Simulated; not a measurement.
# F on the H site in NaH: levels by PBEsol and G0W0

Where do the states of F on the H site in NaH lie, and how far does G0W0 move them?

Calculated with an electronic-structure code; PBEsol, HSE06 and G0W0 in a supercell, plane waves, PAW.

### 1. Starting point

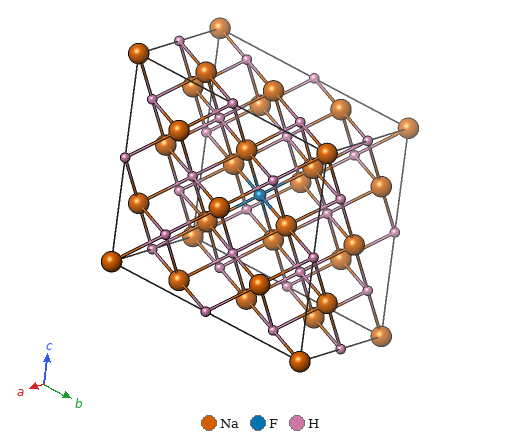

The starting structure, seen slightly off an axis (sodium orange, fluorine blue, hydrogen pink). Some periodic images of atoms are drawn too.

The cell holds 32 atoms: 16 Na, 1 F and 15 H. Cell: a = 8.452 Å, b = 8.452 Å, c = 8.452 Å, α = 109.5°, β = 109.5°, γ = 109.5°. It derives from NaH. Nearest the centre at fractional (0.500, 0.500, 0.500): F17 at 0.00 Å, Na16 at 2.40 Å, Na2 at 2.40 Å, Na5 at 2.40 Å, Na4 at 2.40 Å, Na6 at 2.40 Å, Na13 at 2.40 Å, H29 at 3.45 Å.

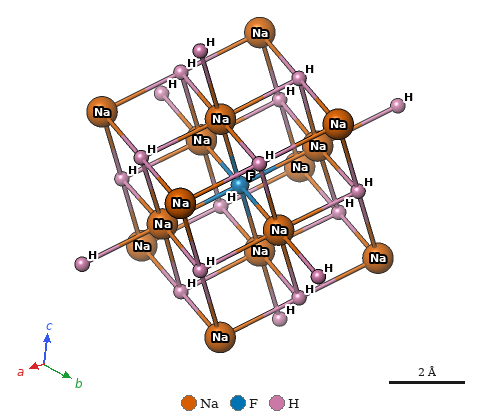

The atoms within 5 Å of the centre.

The structure was relaxed with PBEsol (ions only). The runs that relaxed it are not among those shown.

### 2. The perfect supercell: PBEsol

This step: DFT, PBEsol, plane waves, PAW; PAW set soft_1.

File input.yaml:

```yaml
crystal:
  lattice:
    - [-4.88, 4.88, 4.88]
    - [4.88, -4.88, 4.88]
    - [4.88, 4.88, -4.88]
  atoms:
    - { symbol: Na, position: [0.0, 0.0, 0.0] }
    - { symbol: Na, position: [0.25, 0.25, 0.5] }
    - { symbol: Na, position: [0.5, 0.5, 0.0] }
    - { symbol: Na, position: [0.75, 0.75, 0.5] }
    - { symbol: Na, position: [0.25, 0.5, 0.25] }
    - { symbol: Na, position: [0.5, 0.75, 0.75] }
    - { symbol: Na, position: [0.75, 0.0, 0.25] }
    - { symbol: Na, position: [0.0, 0.25, 0.75] }
    - { symbol: Na, position: [0.5, 0.0, 0.5] }
    - { symbol: Na, position: [0.75, 0.25, 0.0] }
    - { symbol: Na, position: [0.0, 0.5, 0.5] }
    - { symbol: Na, position: [0.25, 0.75, 0.0] }
    - { symbol: Na, position: [0.75, 0.5, 0.75] }
    - { symbol: Na, position: [0.0, 0.75, 0.25] }
    - { symbol: Na, position: [0.25, 0.0, 0.75] }
    - { symbol: Na, position: [0.5, 0.25, 0.25] }
    - { symbol: H, position: [0.5, 0.5, 0.5] }
    - { symbol: H, position: [0.75, 0.75, 0.0] }
    - { symbol: H, position: [0.0, 0.0, 0.5] }
    - { symbol: H, position: [0.25, 0.25, 0.0] }
    - { symbol: H, position: [0.75, 0.0, 0.75] }
    - { symbol: H, position: [0.0, 0.25, 0.25] }
    - { symbol: H, position: [0.25, 0.5, 0.75] }
    - { symbol: H, position: [0.5, 0.75, 0.25] }
    - { symbol: H, position: [0.0, 0.5, 0.0] }
    - { symbol: H, position: [0.25, 0.75, 0.5] }
    - { symbol: H, position: [0.5, 0.0, 0.0] }
    - { symbol: H, position: [0.75, 0.25, 0.5] }
    - { symbol: H, position: [0.25, 0.0, 0.25] }
    - { symbol: H, position: [0.5, 0.25, 0.75] }
    - { symbol: H, position: [0.75, 0.5, 0.25] }
    - { symbol: H, position: [0.0, 0.75, 0.75] }
kpoints:
  mp_grid: { grid: [2, 2, 2] }
hamiltonian:
  xc: pbesol
  pseudopotentials: { kind: paw, paw: { folder: soft_1 }, xc_functional: pbe }
scf:
  occupations: { method: fixed }
  n_extra_bands: 11
output:
  eigenvalues: true
```

Launch:

```sh
$ dft run input.yaml --threads 4 --pin off --max-ram 17510MiB --backend cpu --events-out ev --progress --plain --runs-dir out
```

Numbers of over 12 decimals in the logs are rounded to 6 here.

Output:

```text
scf.n_extra_bands = 11 over 80 filled bands (N_el = 160.0): the run solves 91 bands
Engine: dft, aarch64-unknown-linux-gnu
Pseudopotentials: kind: paw
Pseudopotential: Na, paw, valence charge 9, recommended cutoff 420 eV (normal), soft_1/Na.paw
Pseudopotential: H, paw, valence charge 1, recommended cutoff 420 eV (normal), soft_1/H.paw
Functional definition: PBEsol
  exchange = pbesol_x
  correlation = pbesol_c
[...]
E_core_change = 0.875101  (= ΣΔE_core)
  E_smearing   = -0.000000  (= −TS)
  E_closure    = 0.000000  (closes the sum)
  Σ components = -23870.454677   (vs F -23870.454677, Δ=0.00e0)
--- Band table (eV) ---
  k-point 0: bands = [... 76 lower, -0.5978, 0.4463, 0.4463, 0.4463, 4.9745, 4.9745, 4.9745, 6.2491, ... 7 higher]
  k-point 1: bands = [... 76 lower, 0.1202, 0.1202, 0.5041, 0.5041, 4.9051, 4.9051, 4.9051, 4.9052, ... 7 higher]
  k-point 2: bands = [... 76 lower, 0.6209, 0.6209, 0.6209, 0.6209, 4.1408, 4.1408, 4.1408, 4.1408, ... 7 higher]
[key lines of the parts left out:]
SCF converged after 7 iterations
Free energy (F): -23870.454677 eV
Fermi energy:    0.620931 eV
```

Elapsed: 1.2 s, on 4 threads of Arm Neoverse V2, shared host; peak memory 0.8 GiB.

Numbers from this step:

| Item | Value |
| --- | --- |
| gap | 3.520 eV |
| valence top at | k = (-0.500, -0.500, -0.500) |
| conduction bottom at | k = (-0.500, -0.500, -0.500) |
| least direct gap | 3.520 eV |

In a supercell the zone is folded, so edges from different points of the primitive zone can meet at one k.

### 3. The perfect supercell: G0W0

G0W0 replaces the xc potential by the self-energy, built once from these orbitals. Only a window of levels is corrected, while the sums run over the empty bands that the input names. This step takes PAW set soft_1 files.

This step: G0W0 on PBEsol, plane waves, PAW; PAW set soft_1.

input.yaml: that of step 2 with these lines changed.

```diff
@@ -45,4 +45,6 @@
   occupations: { method: fixed }
-  n_extra_bands: 11
-output:
-  eigenvalues: true
+gw:
+  n_empty_bands: 553
+  ecut_chi: 90.0
+  qp_bands: [v5, c5]
+  screening: { model: contour_deformation }
```

Output:

```text
[...]
Crystal: 32 atoms, lattice volume = 464.857 Å³
Basis set: ecut = 420 eV, 8949 PW (Γ)
Bands: 112, of which v1, the nominal top of the filled ones, is band 80 counted from 1 (79 counted from 0)
Symmetry: 768 space group operations
[...]
k-points: 3 of 8
[...]
0    83      4.9745    -3.9691    -3.1869    -7.9164  0.7992     5.7448     5.7350  root
[...]
2    82      4.1408    -3.5462    -3.1531    -7.4779  0.8063     4.9288     4.9195  root
     2    83      4.1408    -3.5462    -3.1531    -7.4779  0.8063     4.9288     4.9195  root
     2    84      4.1408    -3.5462    -3.1531    -7.4779  0.8063     4.9288     4.9195  root
     2    85      6.3490    -3.3683    -3.5108    -7.6618  0.7866     7.1446     7.1317  root
[key lines of the parts left out:]
SCF converged after 7 iterations
Free energy (F): -23870.454677 eV
Fermi energy:    0.620923 eV
```

Wall time 2.7 min (4 threads); peak memory 3.8 GiB.

Numbers from this step:

| Item | Value |
| --- | --- |
| bands summed | 633 |
| RPA ε∞ on this mesh (eigenvalues) | 3.092, 3.092, 3.092 |
| plane waves in the screening matrix | 935 |
| G0W0 gap on the mesh | 5.672 eV |
| k of the valence top | -0.5, -0.5, -0.5 |
| k of the conduction bottom | -0.5, -0.5, -0.5 |
| starting gap on the mesh | 3.520 eV |
| least direct G0W0 gap on the computed points | 5.672 eV |

The gap on the mesh goes from 3.52 eV to 5.67 eV, a correction of +2.15 eV. Between the two edge states, bare exchange in place of the xc potential would open the gap by 7.61 eV, and correlation takes back 5.46 eV.

### 4. The perfect supercell: HSE06

HSE06 mixes in a quarter of exact exchange at short range. Exchange couples all pairs of k points, which makes a full band path dear, so levels are read on the mesh and at chosen points.

This step: DFT, HSE06, plane waves, PAW; PAW set soft_1.

input.yaml: that of step 3 with these lines changed.

```diff
@@ -41,10 +41,8 @@
 hamiltonian:
-  xc: pbesol
-  pseudopotentials: { kind: paw, paw: { folder: soft_1 }, xc_functional: pbe }
+  xc: hse06
+  pseudopotentials: { kind: paw, paw: { folder: soft_1 } }
 scf:
   occupations: { method: fixed }
-gw:
-  n_empty_bands: 553
-  ecut_chi: 90.0
-  qp_bands: [v5, c5]
-  screening: { model: contour_deformation }
+  n_extra_bands: 7
+output:
+  eigenvalues: true
```

Output:

```text
[...]
davidson cushion auto → on  (no smearing: the cushion is to keep the highest requested band from converging to the state above it; pin scf.eigensolver.cushion to override)
Crystal: 32 atoms, lattice volume = 464.857 Å³
Basis set: ecut = 420 eV, 8949 PW (Γ)
Bands: 87, of which v1, the nominal top of the filled ones, is band 80 counted from 1 (79 counted from 0)
Symmetry: 768 space group operations
[...]
k-points: 3 of 8
[...]
Free energy (F): -24046.377652 eV
Frozen-core exchange: fock
[...]
Internal energy: -24046.377652 eV  (E = F + TS)
E sigma→0 (E₀):  -24046.377652 eV
Fermi energy:    -0.137373 eV
[...]
--- Band table (eV) ---
  k-point 0: bands = [... 76 lower, -1.3817, -0.3118, -0.3118, -0.3118, 5.4560, 5.4560, 5.4560, 6.7550, ... 3 higher]
  k-point 1: bands = [... 76 lower, -0.6579, -0.6579, -0.2578, -0.2578, 5.4039, 5.4039, 5.4039, 5.4039, ... 3 higher]
  k-point 2: bands = [... 76 lower, -0.1374, -0.1374, -0.1374, -0.1374, 4.6081, 4.6081, 4.6081, 4.6081, ... 3 higher]
```

Run time: 33 s. Hardware: 4 threads; peak memory 3.2 GiB; 2 min of CPU time.

Numbers from this step:

| Property | Result |
| --- | --- |
| gap | 4.745 eV |
| valence top at | k = (-0.500, -0.500, -0.500) |
| conduction bottom at | k = (-0.500, -0.500, -0.500) |
| least direct gap | 4.745 eV |

The gap stands +1.23 eV against PBEsol.

### 5. Is the closed shell lowest? The triplet at this geometry

This step: DFT, PBEsol, plane waves, PAW; PAW set soft_1.

File input.yaml:

```yaml
crystal:
  lattice:
    - [-4.88, 4.88, 4.88]
    - [4.88, -4.88, 4.88]
    - [4.88, 4.88, -4.88]
  atoms:
    - { symbol: Na, position: [0.0, 0.0, 0.0] }
    - { symbol: Na, position: [0.2541148855, 0.2541148855, 0.5] }
    - { symbol: Na, position: [0.5, 0.5, 0.0] }
    - { symbol: Na, position: [0.7458851145, 0.7458851145, 0.5] }
    - { symbol: Na, position: [0.2541148855, 0.5, 0.2541148855] }
    - { symbol: Na, position: [0.5, 0.7458851145, 0.7458851145] }
    - { symbol: Na, position: [0.75, 0.0, 0.25] }
    - { symbol: Na, position: [0.0, 0.25, 0.75] }
    - { symbol: Na, position: [0.5, 0.0, 0.5] }
    - { symbol: Na, position: [0.75, 0.25, 0.0] }
    - { symbol: Na, position: [0.0, 0.5, 0.5] }
    - { symbol: Na, position: [0.25, 0.75, 0.0] }
    - { symbol: Na, position: [0.7458851145, 0.5, 0.7458851145] }
    - { symbol: Na, position: [0.0, 0.75, 0.25] }
    - { symbol: Na, position: [0.25, 0.0, 0.75] }
    - { symbol: Na, position: [0.5, 0.2541148855, 0.2541148855] }
    - { symbol: F, position: [0.5, 0.5, 0.5] }
    - { symbol: H, position: [0.7498755599, 0.7498755599, -0.0002488803] }
    - { symbol: H, position: [0.0, 0.0, 0.5] }
    - { symbol: H, position: [0.2501244401, 0.2501244401, 0.0002488803] }
    - { symbol: H, position: [0.7498755599, -0.0002488803, 0.7498755599] }
    - { symbol: H, position: [0.0002488803, 0.2501244401, 0.2501244401] }
    - { symbol: H, position: [0.2501244401, 0.5, 0.7498755599] }
    - { symbol: H, position: [0.5, 0.7498755599, 0.2501244401] }
    - { symbol: H, position: [0.0, 0.5, 0.0] }
    - { symbol: H, position: [0.2501244401, 0.7498755599, 0.5] }
    - { symbol: H, position: [0.5, 0.0, 0.0] }
    - { symbol: H, position: [0.7498755599, 0.2501244401, 0.5] }
    - { symbol: H, position: [0.2501244401, 0.0002488803, 0.2501244401] }
    - { symbol: H, position: [0.5, 0.2501244401, 0.7498755599] }
    - { symbol: H, position: [0.7498755599, 0.5, 0.2501244401] }
    - { symbol: H, position: [-0.0002488803, 0.7498755599, 0.7498755599] }
kpoints:
  mp_grid: { grid: [2, 2, 2] }
hamiltonian:
  xc: pbesol
  pseudopotentials: { kind: paw, paw: { folder: soft_1 }, xc_functional: pbe }
scf:
  occupations: { method: fermi_dirac, width: 0.01 }
  n_extra_bands: 14
output:
  eigenvalues: true
magnetization:
  spin_polarized: true
  initial_magnetization: 2.0
  spin_locking: { lock_magnetization: hard }
```

Output:

```text
Warning: the band count 98 (scf.n_extra_bands) hosts the net moment |M| = 2.0000 μB (N_el = 166) but caps the reachable moment at 2·n_bands − N_el = 30.0000 μB, below the 116 bands that the automatic rule leaves for it — a moment growing past the seed, or the majority channel's smearing tail, pins there with fewer empty majority states than that count leaves; raise or omit scf.n_extra_bands unless the cap is intended
[...]
k-point 0 ↑: bands = [... 79 lower, -0.5308, 0.0945, 0.3333, 0.3333, 4.7240, 5.0867, 5.0867, 5.0867, ... 11 higher]
  k-point 1 ↑: bands = [... 79 lower, 0.0175, 0.0554, 0.3008, 0.3948, 4.8984, 4.9053, 4.9646, 5.0155, ... 11 higher]
  k-point 2 ↑: bands = [... 79 lower, 0.5029, 0.5029, 0.5137, 0.5137, 4.1332, 4.3692, 4.3692, 4.3692, ... 11 higher]
  k-point 2 ↓: bands = [... 79 lower, 0.7073, 0.7073, 0.7426, 0.7426, 4.2964, 4.5573, 4.5573, 4.5573, ... 11 higher]
[key lines of the parts left out:]
SCF converged after 12 iterations
Magnetization: 2.0000 μB (84.0000 up, 82.0000 down)
Free energy (F): -24653.461691 eV
Fermi energy:    2.751252 (↑ 4.890561, ↓ 0.611944) eV
```

It took 4.3 s on 4 threads; peak memory 1 GiB.

### 6. The defect cell: PBEsol

input.yaml: that of step 5 with these lines changed.

```diff
@@ -44,9 +44,17 @@
 scf:
-  occupations: { method: fermi_dirac, width: 0.01 }
-  n_extra_bands: 14
+  occupations: { method: fixed }
+  n_extra_bands: 11
 output:
   eigenvalues: true
-magnetization:
-  spin_polarized: true
-  initial_magnetization: 2.0
-  spin_locking: { lock_magnetization: hard }
+  band_densities:
+    - { bands: [v5, v5] }
+    - { bands: [v4, v4] }
+    - { bands: [v3, v3] }
+    - { bands: [v2, v2] }
+    - { bands: [v1, v1] }
+    - { bands: [c1, c1] }
+    - { bands: [c2, c2] }
+    - { bands: [c3, c3] }
+    - { bands: [c4, c4] }
+    - { bands: [c5, c5] }
+  volumetric_format: npy
```

Output:

```text
[...]
Crystal: 32 atoms, lattice volume = 464.857 Å³
Basis set: ecut = 420 eV, 8949 PW (Γ)
Bands: 94, of which v1, the nominal top of the filled ones, is band 83 counted from 1 (82 counted from 0)
Symmetry: 48 space group operations
[...]
k-points: 3 of 8
[...]
SCF iter   1: F=—  HF=-24715.731870 eV  |F-HF|=—  |Δ(HF+E_count)|=         —  Δρ=2.33e-1  dr2=4.39e2  ethr=3.10e-3  ⟨swp⟩=5.0  Hψ=1065  notcnv=0  defer=10
[...]
SCF iter  12: F=-24657.399967 eV  HF=-24657.399967 eV  |F-HF|=1.23e-9  |Δ(HF+E_count)|=   2.85e-9  Δρ=8.36e-7  dr2=1.58e-9  ethr=1.90e-11  ⟨swp⟩=1.0  Hψ=758  notcnv=0
SCF 1 converged in 12 iterations: F = -24657.399967 eV  dr2 = 1.58e-9
[...]
SCF converged after 12 iterations
Free energy (F): -24657.399967 eV
[...]
Internal energy: -24657.399967 eV  (E = F + TS)
E sigma→0 (E₀):  -24657.399967 eV
Fermi energy:    0.780141 eV
[...]
--- Band table (eV) ---
  k-point 0: bands = [... 79 lower, -0.3330, 0.3558, 0.5684, 0.5684, 4.8215, 5.2384, 5.2384, 5.2384, ... 7 higher]
  k-point 1: bands = [... 79 lower, 0.2458, 0.3022, 0.5448, 0.6458, 5.0409, 5.0462, 5.0739, 5.1541, ... 7 higher]
  k-point 2: bands = [... 79 lower, 0.7429, 0.7429, 0.7801, 0.7801, 4.2645, 4.5072, 4.5072, 4.5072, ... 7 higher]
--- Band densities, each state counted as filled ---
  window                                       electrons  max residual (eV)  cut levels
  bands: [v5, v5]                               2.000000             5.7e-6           2
  bands: [v4, v4]                               2.000000             5.7e-6           2
  bands: [v3, v3]                               2.000000             2.6e-6           1
  bands: [v2, v2]                               2.000000             3.6e-6           2
  bands: [v1, v1]                               2.000000             3.6e-6           2
  bands: [c1, c1]                               2.000000             6.5e-5           0
  bands: [c2, c2]                               2.000000             3.7e-4           2
  bands: [c3, c3]                               2.000000             2.3e-6           2
  bands: [c4, c4]                               2.000000             2.3e-6           2
  bands: [c5, c5]                               2.000000             5.8e-7           1
```

It took 4.6 s on 4 threads; peak memory 0.9 GiB.

This step gave:

- highest filled to lowest empty level: 3.484 eV
- highest filled level at: k = (-0.500, -0.500, -0.500)
- lowest empty level at: k = (-0.500, -0.500, -0.500)
- least direct gap: 3.484 eV

Levels on the run's own zero; densities are means over the k mesh. Frontier bands, by row:

```csv
band,lowest (eV),highest (eV),share of its density within 3 A of the centre,share of the cell's volume,participation ratio
v5,-0.333,0.7429,0.1895,0.2426,0.1642
v4,-0.333,0.7429,0.1433,0.2426,0.1641
v3,0.3022,0.7429,0.1062,0.2426,0.1421
v2,0.5448,0.7801,0.1173,0.2426,0.1751
v1,0.5684,0.7801,0.1095,0.2426,0.1644
c1,4.264,5.041,0.2193,0.2426,0.7637
c2,4.507,5.238,0.1279,0.2426,0.6799
c3,4.507,5.238,0.4406,0.2426,0.5696
c4,4.507,5.238,0.1741,0.2426,0.753
c5,5.438,6.371,0.2677,0.2426,0.7718
```

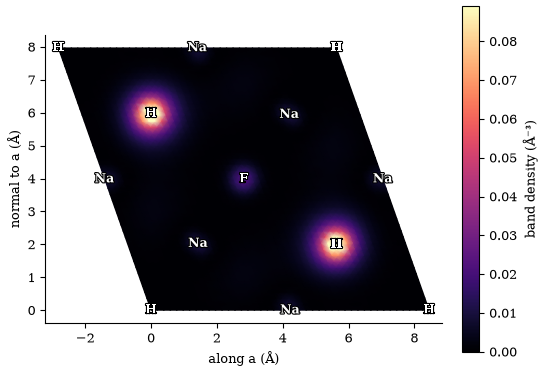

Band density in the ac plane at fractional y = 0.500, through the centre, with atoms of Na and F and H within 0.45 Å of it.

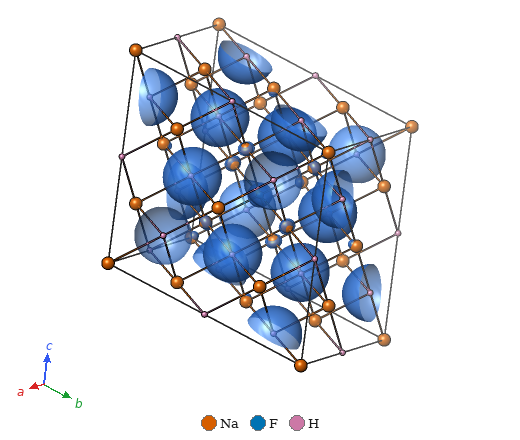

Surface of band density = 0.0061 Å⁻³, which holds about 70 % of the integral of its size.

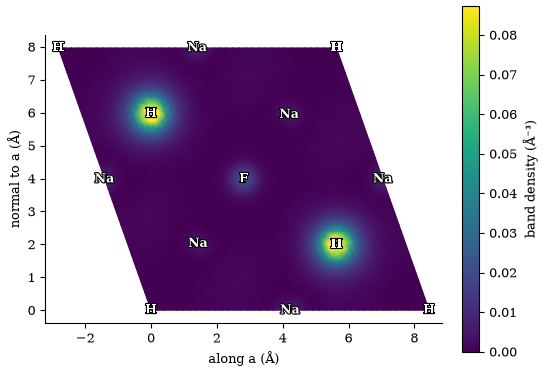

Band density in the ac plane at fractional y = 0.500, through the centre, with atoms of Na and F and H within 0.45 Å of it.

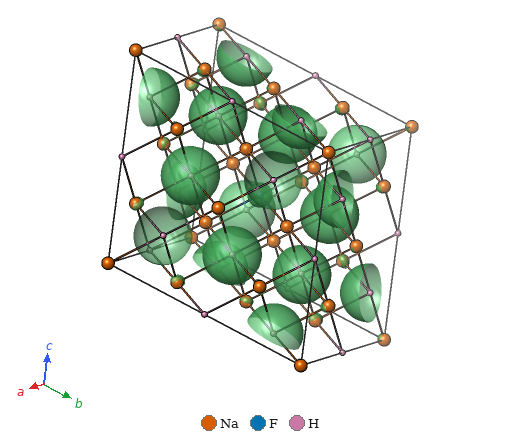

Surface of band density = 0.006 Å⁻³, which holds about 70 % of the integral of its size.

The triplet lies +3.94 eV from this closed shell.

(Continued in part 2 of 2.)

[Paths, hosts, dates, memory and timing lines, banners, echoed tables and standing remarks are left out of the program output.]

[Logs are printed without paths, hosts, clocks, repeated set-up lines and the standing remarks that a program may print on its own settings, such as how far it seeks lower states.]

[Runs of the session that timed out or met a known fault of the program may be left out.]

[Cells called generated may have been cut or substituted from an entry of the Crystallography Open Database or the Materials Project.]

[Hosts, paths, dates, database ids (printed as entryN), source tags and the programs' standing remarks are cut or masked in the printed files.]
